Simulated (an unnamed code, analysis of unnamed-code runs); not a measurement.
# Reproducing a measured hyperfine coupling: Mn2+ on a Ca site in CaF2

Subject: Mn2+ on a Ca site in CaF2. Wanted: its hyperfine coupling, in one set-up (PBE, 24-site cell, PBE lattice, 420 eV, k: the zone centre alone). The model is a cell of 24 host atoms with 1 Ca taken out and 1 Mn put in. The isotropic coupling follows from the spin density at the nucleus, the nuclear g-factor and the total spin.

Measured beforehand: 55Mn, isotropic, printed as —97.8 10^-4 cm^-1: -293.2 MHz, by EPR (“Electronic structure of transition-atom impurities in semiconductors: Substitutional 3d impurities in silicon”, 1983, A. Zunger and U. Lindefelt).

Method: plane-wave PAW DFT, PBE; relaxation of all atoms of a defect supercell, in the unnamed code.

### 1. Starting point

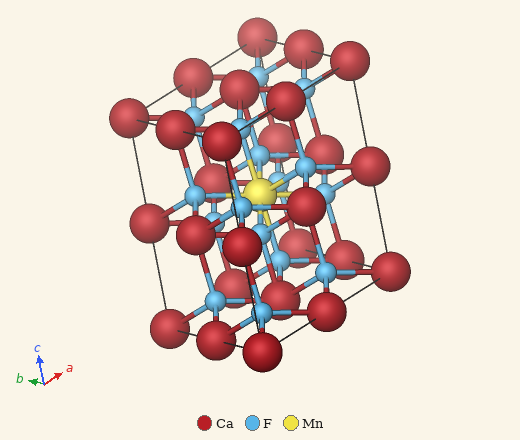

The starting structure, seen slightly off an axis (calcium red, fluorine blue, manganese yellow). Some periodic images of atoms are drawn too.

The cell holds 24 atoms: 7 Ca, 16 F and 1 Mn. Its edges and angles: a = 7.793 Å, b = 7.793 Å, c = 7.793 Å, α = 60.0°, β = 60.0°, γ = 60.0°. It derives from CaF2 (space group Fm-3m). Nearest the centre at fractional (0.500, 0.500, 0.500): Mn22 at 0.00 Å, F6 at 2.39 Å, F15 at 2.39 Å, F9 at 2.39 Å, F20 at 2.39 Å, F23 at 2.39 Å, F17 at 2.39 Å, F11 at 2.39 Å.

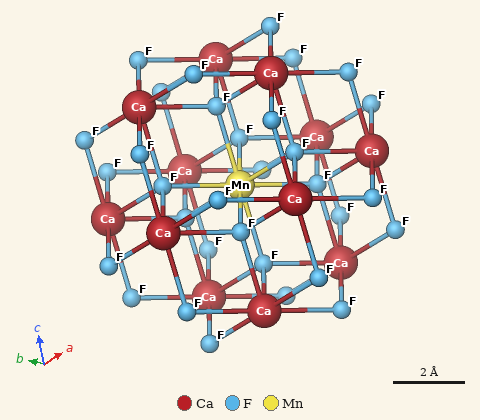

The atoms within 5 Å of the centre.

The host's primitive cell comes from a first run (plane-wave PAW DFT, PBE; relaxation of the host's cell and atoms): vectors of 3.896, 3.896 and 3.896 Å. That is 13.94 Å³ an atom, 2.7 % over the diffraction cell's volume. The supercell is built on it.

### 2. Relaxation, charge 0

Every later number rests on the structure around the defect, so the atoms are relaxed at the host's lattice first.

Input file relax/input.yaml:

```yaml
relax:
  f_tol: 0.02
  max_steps: 80
  escape_saddle: false
crystal:
  lattice:
    - [0.0, 5.51043522, 5.51043522]
    - [5.51043522, 0.0, 5.51043522]
    - [5.51043522, 5.51043522, 0.0]
  atoms:
    - { symbol: Ca, position: [0.0, 0.0, 0.0] }
    - { symbol: F, position: [0.125, 0.125, 0.125] }
    - { symbol: F, position: [0.375, 0.375, 0.375] }
    - { symbol: Ca, position: [0.0, 0.0, 0.5] }
    - { symbol: F, position: [0.125, 0.125, 0.625] }
    - { symbol: F, position: [0.375, 0.375, 0.875] }
    - { symbol: Ca, position: [0.0, 0.5, 0.0] }
    - { symbol: F, position: [0.125, 0.625, 0.125] }
    - { symbol: F, position: [0.375, 0.875, 0.375] }
    - { symbol: Ca, position: [0.0, 0.5, 0.5] }
    - { symbol: F, position: [0.125, 0.625, 0.625] }
    - { symbol: F, position: [0.375, 0.875, 0.875] }
    - { symbol: Ca, position: [0.5, 0.0, 0.0] }
    - { symbol: F, position: [0.625, 0.125, 0.125] }
    - { symbol: F, position: [0.875, 0.375, 0.375] }
    - { symbol: Ca, position: [0.5, 0.0, 0.5] }
    - { symbol: F, position: [0.625, 0.125, 0.625] }
    - { symbol: F, position: [0.875, 0.375, 0.875] }
    - { symbol: Ca, position: [0.5, 0.5, 0.0] }
    - { symbol: F, position: [0.625, 0.625, 0.125] }
    - { symbol: F, position: [0.875, 0.875, 0.375] }
    - { symbol: Mn, position: [0.5, 0.5, 0.5], spin: 5.0 }
    - { symbol: F, position: [0.625, 0.625, 0.625] }
    - { symbol: F, position: [0.875, 0.875, 0.875] }
basis:
  ecutwfc: 420
  xc_grid: 2
hamiltonian:
  xc: pbe
kpoints:
  mp_grid: { grid: [1, 1, 1] }
magnetization:
  spin_polarized: true
  initial_magnetization: 5
  spin_locking: { lock_magnetization: hard }
scf:
  occupations: { method: fermi_dirac, width: 0.01 }
  max_iter: 80
output:
  forces: true
checkpoint:
  write: "../relax.run"
  compress: false
  write_wavefunctions: true
  write_every: 100000
```

The run is started by

```console
$ dft run input.yaml --threads 2 --pin off --max-ram 3768MiB --backend cpu --events-out ev --progress --plain --runs-dir out
```

Numbers of over 12 decimals in the logs are rounded to 6 here.

Log:

```text
[... repeated set-up lines and file paths are left out, and long positions are rounded to six places ...]
Engine: dft, x86_64-unknown-linux-gnu
Pseudopotentials: kind: paw
Pseudopotential: Ca, paw, valence charge 10, recommended cutoff 420 eV (normal), Ca.paw
Pseudopotential: F, paw, valence charge 7, recommended cutoff 420 eV (normal), F.paw
Pseudopotential: Mn, paw, valence charge 15, recommended cutoff 420 eV (normal), Mn.paw
Functional definition: PBE
  parameter kappa = 0.804
  parameter beta = 0.066725
  exchange = pbe_x(kappa = kappa, mu = beta*pi^2/3)
  correlation = pbe_c(beta = beta)
Crystal: 24 atoms, lattice volume = 334.648 Å³
Basis set: ecut = 420 eV, 6567 PW (Γ), exchange–correlation on 108×108×108 points (8 copies of the dense FFT grid, shifted against one another)
Bands: 125, of which v1, the nominal top of the filled ones, is band 99 counted from 1 (98 counted from 0)
Symmetry: 48 space group operations
Space group: Fm-3m (ITA 225), of the structure as read, at distance tolerance 6.9e-5 Å
Magnetic group: BNS 225.116 (UNI 1618), of the structure as read, at distance tolerance 6.9e-5 Å
k-points: 1
Non-local potential: Ca, projectors of the file, l = 0: 3, l = 1: 2, l = 2: 2
Non-local potential: F, projectors of the file, l = 0: 2, l = 1: 2, l = 2: 1
Non-local potential: Mn, projectors of the file, l = 0: 3, l = 1: 2, l = 2: 3, l = 3: 1
PAW form: soft (Blöchl's): semilocal exchange-correlation on the pseudo side does not see the compensation charge
PAW one-centre angular grid: Ca, 110 points (default); XC on 64 Gauss nodes
PAW one-centre angular grid: F, 110 points (default); XC on 64 Gauss nodes
PAW one-centre angular grid: Mn, 590 points (default); XC on 64 Gauss nodes
Initial density: superposition of atomic densities (chi_scale 0.1, normalization cell, long waves kept (reshape's long-wave potential 0.06 eV rms))
Starting moments: Σ|m| = 5 μB on 1 of 24 sites
Initial wavefunctions: pseudopotential atomic-orbital guess
Functional: x = pbe(κ = 0.804, μ = 0.219515), c = pbe(β = 0.066725)
SCF iter   1: F=—  HF=-29622.714136 eV  |F-HF|=—  |Δ(HF+E_count)|=         —  Δρ=1.02e-1 (↑8.96e-2 ↓1.02e-1)  dr2=1.16e2  dr2_m=3.89e-1  M=5.000 μB ∫|m|=5.001 μB  β_m=0.30  ethr=3.10e-3  ⟨swp⟩=11.5  Hψ=1437  notcnv=0  defer=4
preconditioner: auto → Resta (q_TF=auto, 2.498 Å⁻¹)  ε∞=4.6  [insulator: Δε(μ)=0.109 eV  Ē_g=14.214 eV  σ=0.010 eV  W_gap=0.99  n_scr=88 (ndim 8)  ℏωp=26.9 eV  f_vac=0.000  D(μ)=1.19/eV (n_scr^D=0)  ε∞_Penn≈4.6]
spin=Collinear: Resta preconditioning applied to the charge; magnetization (m = ρ↑ − ρ↓) channel mixes plain (no charge-response kernel on spin).
SCF iter   2: F=—  HF=-29600.552485 eV  |F-HF|=—  |Δ(HF+E_count)|=    2.22e1  Δρ=3.01e-2 (↑3.01e-2 ↓2.59e-2)  dr2=1.49e1  dr2_m=1.03e-1  M=5.000 μB ∫|m|=5.012 μB  β_m=0.35  ethr=3.10e-3  ⟨swp⟩=4.0  Hψ=530  notcnv=0  defer=43
SCF iter   3: F=—  HF=-29596.592111 eV  |F-HF|=—  |Δ(HF+E_count)|=    3.96e0  Δρ=1.58e-2 (↑1.58e-2 ↓1.44e-2)  dr2=4.84e0  dr2_m=2.53e-2  M=5.000 μB ∫|m|=5.015 μB  β_m=0.60  ethr=3.10e-3  ⟨swp⟩=3.0  Hψ=579  notcnv=0  defer=44
SCF iter   4: F=—  HF=-29594.959127 eV  |F-HF|=—  |Δ(HF+E_count)|=    1.63e0  Δρ=6.68e-3 (↑6.68e-3 ↓5.92e-3)  dr2=4.28e-1  dr2_m=3.69e-3  M=5.000 μB ∫|m|=5.022 μB  β_m=0.66  ethr=2.46e-3  ⟨swp⟩=4.5  Hψ=488  notcnv=0  defer=44
SCF iter   5: F=—  HF=-29594.975180 eV  |F-HF|=—  |Δ(HF+E_count)|=   1.61e-2  Δρ=3.14e-3 (↑2.78e-3 ↓3.14e-3)  dr2=1.10e-1  dr2_m=2.56e-3  M=5.000 μB ∫|m|=5.022 μB  β_m=0.69  ethr=2.17e-4  ⟨swp⟩=3.0  Hψ=480  notcnv=0  defer=44
SCF iter   6: F=—  HF=-29595.000465 eV  |F-HF|=—  |Δ(HF+E_count)|=         —  Δρ=9.48e-4 (↑8.34e-4 ↓9.48e-4)  dr2=1.18e-2  dr2_m=6.63e-4  M=5.000 μB ∫|m|=5.021 μB  β_m=0.69  ethr=5.61e-5  ⟨swp⟩=2.5  Hψ=364  notcnv=0  defer=44
Mixer restart at iter 6: flushing history
SCF iter   7: F=—  HF=-29595.010725 eV  |F-HF|=—  |Δ(HF+E_count)|=   1.03e-2  Δρ=5.99e-4 (↑5.99e-4 ↓4.96e-4)  dr2=3.89e-3  dr2_m=1.21e-4  M=5.000 μB ∫|m|=5.021 μB  β_m=0.85  ethr=5.97e-6  ⟨swp⟩=3.0  Hψ=384  notcnv=0  defer=44
SCF iter   8: F=—  HF=-29595.018235 eV  |F-HF|=—  |Δ(HF+E_count)|=   7.51e-3  Δρ=4.66e-4 (↑4.64e-4 ↓4.66e-4)  dr2=2.22e-3  dr2_m=2.78e-6  M=5.000 μB ∫|m|=5.020 μB  β_m=0.76  ethr=1.98e-6  ⟨swp⟩=3.0  Hψ=460  notcnv=0  defer=44
SCF iter   9: F=—  HF=-29595.019587 eV  |F-HF|=—  |Δ(HF+E_count)|=   1.35e-3  Δρ=8.85e-5 (↑6.82e-5 ↓8.85e-5)  dr2=1.03e-4  dr2_m=6.00e-6  M=5.000 μB ∫|m|=5.020 μB  β_m=0.88  ethr=1.13e-6  ⟨swp⟩=2.5  Hψ=429  notcnv=0  defer=44
SCF iter  10: F=—  HF=-29595.019849 eV  |F-HF|=—  |Δ(HF+E_count)|=   2.61e-4  Δρ=4.50e-5 (↑4.50e-5 ↓2.85e-5)  dr2=9.66e-6  dr2_m=4.53e-7  M=5.000 μB ∫|m|=5.020 μB  β_m=0.93  ethr=5.22e-8  ⟨swp⟩=2.0  Hψ=453  notcnv=0  defer=44
SCF iter  11: F=-29595.019851 eV  HF=-29595.019854 eV  |F-HF|=2.97e-6  |Δ(HF+E_count)|=   5.04e-6  Δρ=2.64e-5 (↑2.64e-5 ↓2.02e-5)  dr2=3.45e-6  dr2_m=2.42e-7  M=5.000 μB ∫|m|=5.020 μB  ethr=4.90e-9  ⟨swp⟩=2.0  Hψ=743  notcnv=0
SCF 1 converged in 11 iterations: F = -29595.019851 eV  dr2 = 3.45e-6
  greatest PAW one-centre occupation: 1.004 electrons in one spin orbital (limit 2), on the Mn atom at site 21 (counted from 0), in its partial waves of l = 1
relax step   1: F+E_penalty+E_count = -29595.01985075 eV  Δ(F+E_penalty+E_count) = +0.000e0 eV  max|allowed force component| = 2.418e-1 eV/Å  Δτ_max = 0.0000 Å  (11 SCF iters, dr2 threshold 1.00e-5 eV, accepted)
[... the SCF cycles and remarks between the steps are left out from here to the last step ...]
relax step   2: F+E_penalty+E_count = -29595.11496119 eV  Δ(F+E_penalty+E_count) = -9.511e-2 eV  max|allowed force component| = 3.518e-2 eV/Å  Δτ_max = 0.0620 Å  (7 SCF iters, dr2 threshold 3.66e-6 eV, accepted)
SCF iter   1: F=—  HF=-29595.117763 eV  |F-HF|=—  |Δ(HF+E_count)|=         —  Δρ=4.52e-4 (↑4.30e-4 ↓4.52e-4)  dr2=9.33e-4  dr2_m=3.32e-6  M=5.000 μB ∫|m|=5.020 μB  β_m=0.65  ethr=4.63e-6  ⟨swp⟩=6.0  Hψ=704  notcnv=0  defer=43
SCF iter   2: F=—  HF=-29595.117540 eV  |F-HF|=—  |Δ(HF+E_count)|=   2.23e-4  Δρ=1.63e-4 (↑1.55e-4 ↓1.63e-4)  dr2=9.93e-5  dr2_m=7.42e-7  M=5.000 μB ∫|m|=5.020 μB  β_m=0.61  ethr=4.74e-7  ⟨swp⟩=2.0  Hψ=374  notcnv=0  defer=43
SCF iter   3: F=—  HF=-29595.117540 eV  |F-HF|=—  |Δ(HF+E_count)|=   5.02e-8  Δρ=3.79e-5 (↑3.79e-5 ↓3.68e-5)  dr2=7.84e-6  dr2_m=3.41e-7  M=5.000 μB ∫|m|=5.020 μB  β_m=0.79  ethr=5.04e-8  ⟨swp⟩=2.0  Hψ=413  notcnv=0  defer=43
SCF iter   4: F=—  HF=-29595.117541 eV  |F-HF|=—  |Δ(HF+E_count)|=   7.58e-7  Δρ=2.01e-5 (↑1.75e-5 ↓2.01e-5)  dr2=3.11e-6  dr2_m=3.63e-8  M=5.000 μB ∫|m|=5.020 μB  β_m=0.69  ethr=3.98e-9  ⟨swp⟩=2.0  Hψ=415  notcnv=0  defer=43
SCF iter   5: F=—  HF=-29595.117540 eV  |F-HF|=—  |Δ(HF+E_count)|=   8.56e-7  Δρ=4.20e-6 (↑4.20e-6 ↓3.39e-6)  dr2=9.42e-8  dr2_m=4.80e-9  M=5.000 μB ∫|m|=5.019 μB  β_m=0.85  ethr=1.58e-9  ⟨swp⟩=2.0  Hψ=415  notcnv=0  defer=43
SCF iter   6: F=-29595.117540 eV  HF=-29595.117540 eV  |F-HF|=1.53e-10  |Δ(HF+E_count)|=   3.82e-8  Δρ=1.08e-6 (↑1.08e-6 ↓6.81e-7)  dr2=3.96e-9  dr2_m=1.30e-9  M=5.000 μB ∫|m|=5.019 μB  ethr=4.78e-11  ⟨swp⟩=1.5  Hψ=798  notcnv=0
SCF 3 converged in 6 iterations: F = -29595.117540 eV  dr2 = 3.96e-9
relax step   3: F+E_penalty+E_count = -29595.11753990 eV  Δ(F+E_penalty+E_count) = -2.579e-3 eV  max|allowed force component| = 1.239e-2 eV/Å  Δτ_max = 0.0091 Å  (6 SCF iters, accepted)
NSCF: frozen V_eff on 1 k-points
the band table was solved once a step of the walk had ended and its energy, with any forces and stress, was formed, with the checks that follow a solve (1152 applications of the Hamiltonian). They found nothing against the state; [...]
SCF converged after 6 iterations
Stability checked in part: among states of this total moment the steps that led to this state did not find it unstable. No probe was made; neither looks for a lower state of another moment (fixed_total_moment; see scf.lower_state_search)
Magnetization: 5.0000 μB (101.0000 up, 96.0000 down)
Absolute magnetization: 5.0196 μB (∫|ρ↑−ρ↓|, with the PAW one-centre terms)
Spin contamination: 0.0041 ħ² per cell (⟨S²⟩ above its minimum at these occupations)
Per-site moments (μB) at R_I (Å): [(-3.371818590490886e-5, 0.990307), (0.000112949, 0.982263), (0.020090, 0.960879), [... 21 left out ...]
Free energy (F): -29595.117540 eV
Harris-Foulkes:  -29595.117540 eV  (|F-HF|=1.53e-10)
Internal energy: -29595.117540 eV  (E = F + TS)
E sigma→0 (E₀):  -29595.117540 eV
Fermi energy:    7.099240 (↑ 7.420360, ↓ 6.038062) eV
--- Per-component energies (eV) ---
  E_band       = -1767.758220
  E_kinetic    = 5558.101852
  E_local      = -16429.989371  (includes V_loc(G=0)·N_el)
  E_nonlocal   = 1873.313159
  E_hartree    = 6021.974452
  E_xc         = -2359.497899
  E_vxc        = -2990.496006  (∫ρ·V_xc dr)
  E_paw        = -10526.930010  (= ΣΔE_a)
  E_vpaw       = -1822.671871  (= ΣTr[D̂ρ^β])
  E_aug_tail   = 0.032806  (compensation charges beyond the density's cutoff)
  E_ewald      = -13732.122528
  E_smearing   = -0.000000  (= −TS)
  E_closure    = -0.000000  (closes the sum)
  Σ components = -29595.117540   (vs F -29595.117540, Δ=0.00e0)
--- Forces (eV/Å), atoms counted from 1 ---
  atom   1  Ca     0.00000000    -0.00000000     0.00000000
  atom   2  F     -0.01238623    -0.01238623    -0.01238623
  atom   3  F      0.00041170     0.00041170     0.00041170
  atom   4  Ca    -0.00000000    -0.00000000    -0.00000000
  atom   5  F      0.01238623     0.01238623    -0.01238623
  atom   6  F     -0.00041170    -0.00041170     0.00041170
  atom   7  Ca    -0.00000000     0.00000000     0.00000000
  atom   8  F      0.01238623    -0.01238623     0.01238623
  atom   9  F     -0.00041170     0.00041170    -0.00041170
  atom  10  Ca    -0.00000000     0.00000000     0.00000000
  atom  11  F     -0.00041170     0.00041170     0.00041170
  atom  12  F      0.01238623    -0.01238623    -0.01238623
  atom  13  Ca    -0.00000000     0.00000000     0.00000000
  atom  14  F     -0.01238623     0.01238623     0.01238623
  atom  15  F      0.00041170    -0.00041170    -0.00041170
  atom  16  Ca    -0.00000000     0.00000000    -0.00000000
  atom  17  F      0.00041170    -0.00041170     0.00041170
  atom  18  F     -0.01238623     0.01238623    -0.01238623
  atom  19  Ca     0.00000000    -0.00000000     0.00000000
  atom  20  F      0.00041170     0.00041170    -0.00041170
  atom  21  F     -0.01238623    -0.01238623     0.01238623
  atom  22  Mn     0.00000000     0.00000000     0.00000000
  atom  23  F     -0.00041170    -0.00041170    -0.00041170
  atom  24  F      0.01238623     0.01238623     0.01238623
  max |Σ_I F_I| component: 6.94e-18 eV/Å
--- Band table (eV) ---
  k-point 0 ↑: bands = ["-74.7041", "-43.4578", "-43.4578", "-43.4578", [... 117 left out ...] "12.8199", "12.9655", "13.4380", "13.5298"]
  k-point 0 ↓: bands = ["-69.5858", "-38.4350", "-38.4350", "-38.4350", [... 117 left out ...] "12.8581", "12.9662", "13.4487", "13.6050"]
--- Relaxed structure (3 steps of the walk, 3 accepted, 0 SCFs on fresh bases) ---
  F+E_penalty+E_count = -29595.11753990 eV   max|allowed force component| = 1.239e-2 eV/Å
  atoms:
    - { symbol: Ca, position: [0, 0, 0] }
    - { symbol: F, position: [0.125768, 0.125768, 0.125768] }
    - { symbol: F, position: [0.377969, 0.377969, 0.377969] }
    - { symbol: Ca, position: [0, 0, 0.5] }
    - { symbol: F, position: [0.125768, 0.125768, 0.622697] }
    - { symbol: F, position: [0.377969, 0.377969, 0.866092] }
    - { symbol: Ca, position: [0.0, 0.5, 0.0] }
    - { symbol: F, position: [0.125768, 0.622697, 0.125768] }
    - { symbol: F, position: [0.377969, 0.866092, 0.377969] }
    - { symbol: Ca, position: [0.0, 0.5, 0.5] }
    - { symbol: F, position: [0.133908, 0.622031, 0.622031] }
    - { symbol: F, position: [0.377303, 0.874232, 0.874232] }
    - { symbol: Ca, position: [0.5, 0.0, 0.0] }
    - { symbol: F, position: [0.622697, 0.125768, 0.125768] }
    - { symbol: F, position: [0.866092, 0.377969, 0.377969] }
    - { symbol: Ca, position: [0.5, 0.0, 0.5] }
    - { symbol: F, position: [0.622031, 0.133908, 0.622031] }
    - { symbol: F, position: [0.874232, 0.377303, 0.874232] }
    - { symbol: Ca, position: [0.5, 0.5, 0.0] }
    - { symbol: F, position: [0.622031, 0.622031, 0.133908] }
    - { symbol: F, position: [0.874232, 0.874232, 0.377303] }
    - { symbol: Mn, position: [0.5, 0.5, 0.5] }
    - { symbol: F, position: [0.622031, 0.622031, 0.622031] }
    - { symbol: F, position: [0.874232, 0.874232, 0.874232] }
```

Elapsed: 9.3 s, on 2 threads of Intel Xeon 6975P-C (Granite Rapids), shared host; peak memory 0.63 GiB.

The run converged, but on settings that a careful run would not use, so its numbers are not the defect's.

### 3. Contact spin densities

The relaxed structure is kept, and the final numbers are taken at the final level and k-points.

This step: plane-wave PAW DFT, PBE; single point of a defect supercell.

Input file point/input.yaml:

```yaml
crystal:
  lattice:
    - [0.0, 5.51043522, 5.51043522]
    - [5.51043522, 0.0, 5.51043522]
    - [5.51043522, 5.51043522, 0.0]
  atoms:
    - { symbol: Ca, position: [0.0, 0.0, 0.0] }
    - { symbol: F, position: [0.125767822, 0.125767822, 0.125767822] }
    - { symbol: F, position: [0.377969491, 0.377969491, 0.377969491] }
    - { symbol: Ca, position: [0.0, 0.0, 0.5] }
    - { symbol: F, position: [0.125767822, 0.125767822, 0.622696533] }
    - { symbol: F, position: [0.377969491, 0.377969491, 0.866091527] }
    - { symbol: Ca, position: [0.0, 0.5, 0.0] }
    - { symbol: F, position: [0.125767822, 0.622696533, 0.125767822] }
    - { symbol: F, position: [0.377969491, 0.866091527, 0.377969491] }
    - { symbol: Ca, position: [0.0, 0.5, 0.5] }
    - { symbol: F, position: [0.133908473, 0.622030509, 0.622030509] }
    - { symbol: F, position: [0.377303467, 0.874232178, 0.874232178] }
    - { symbol: Ca, position: [0.5, 0.0, 0.0] }
    - { symbol: F, position: [0.622696533, 0.125767822, 0.125767822] }
    - { symbol: F, position: [0.866091527, 0.377969491, 0.377969491] }
    - { symbol: Ca, position: [0.5, 0.0, 0.5] }
    - { symbol: F, position: [0.622030509, 0.133908473, 0.622030509] }
    - { symbol: F, position: [0.874232178, 0.377303467, 0.874232178] }
    - { symbol: Ca, position: [0.5, 0.5, 0.0] }
    - { symbol: F, position: [0.622030509, 0.622030509, 0.133908473] }
    - { symbol: F, position: [0.874232178, 0.874232178, 0.377303467] }
    - { symbol: Mn, position: [0.5, 0.5, 0.5], spin: 5.0 }
    - { symbol: F, position: [0.622030509, 0.622030509, 0.622030509] }
    - { symbol: F, position: [0.874232178, 0.874232178, 0.874232178] }
basis:
  ecutwfc: 420
  xc_grid: 2
hamiltonian:
  xc: pbe
kpoints:
  mp_grid: { grid: [1, 1, 1] }
magnetization:
  spin_polarized: true
  initial_magnetization: 5
  spin_locking: { lock_magnetization: hard }
scf:
  occupations: { method: fermi_dirac, width: 0.01 }
  max_iter: 80
output:
  forces: true
  efg: {}
  eigenvalues: true
checkpoint:
  read: "../relax.run"
```

Log:

```text
[...]
Crystal: 24 atoms, lattice volume = 334.648 Å³
Basis set: ecut = 420 eV, 6567 PW (Γ), exchange–correlation on 108×108×108 points (8 copies of the dense FFT grid, shifted against one another)
Bands: 125, of which v1, the nominal top of the filled ones, is band 99 counted from 1 (98 counted from 0)
Symmetry: 48 space group operations
[...]
k-points: 1
[...]
Starting moments: Σ|m| = 5 μB on 1 of 24 sites; this step starts from the density that it was given
[...]
SCF iter   1: F=—  HF=-29595.117540 eV  |F-HF|=—  |Δ(HF+E_count)|=         —  Δρ=1.08e-6 (↑1.08e-6 ↓6.82e-7)  dr2=3.98e-9  dr2_m=1.30e-9  M=5.000 μB ∫|m|=5.019 μB  β_m=0.30  ethr=6.36e-12  ⟨swp⟩=4.5  Hψ=625  notcnv=0
[...]
atom   9  F  V_zz =    +2.161835   η = 0.0000   by run symmetry: allowed
[...]
atom  11  F  V_zz =    +2.161835   η = 0.0000   by run symmetry: allowed
[...]
atom  15  F  V_zz =    +2.161835   η = 0.0000   by run symmetry: allowed
[...]
atom  17  F  V_zz =    +2.161835   η = 0.0000   by run symmetry: allowed
[...]
atom  20  F  V_zz =    +2.161835   η = 0.0000   by run symmetry: allowed
[...]
atom  22  Mn V_zz =    +0.000000   η = 0.0000   by run symmetry: forbidden
[...]
atom  23  F  V_zz =    +2.161835   η = 0.0000   by run symmetry: allowed
[...]
--- Band table (eV) ---
[...]
[key lines of the parts left out:]
SCF converged after 2 iterations
Magnetization: 5.0000 μB (101.0000 up, 96.0000 down)
Free energy (F): -29595.117540 eV
Fermi energy:    7.099221 (↑ 7.420351, ↓ 6.038052) eV
```

The job ended after 3.1 s (2 threads; peak memory 0.57 GiB).

The run converged, but on settings that a careful run would not use, so its numbers are not the defect's.

### 4. Outcome

This set-up is not sound: the zone centre alone in a small cell. For the record: 55Mn, isotropic: computed -173.8 MHz, measured -293.2 MHz; 119.4 MHz (41 %) smaller in size than the measurement.

[Logs are printed without paths, hosts, clocks, repeated set-up lines and the standing remarks that a program may print on its own settings, such as how far it seeks lower states.]

[Hosts, paths, dates, database ids (printed as entryN), source tags and the programs' standing remarks are cut or masked in the printed files.]

[For some hosts the program warned that the k-mesh of the response run may be too coarse for force constants and the static dielectric constant; such warnings are not shown here.]
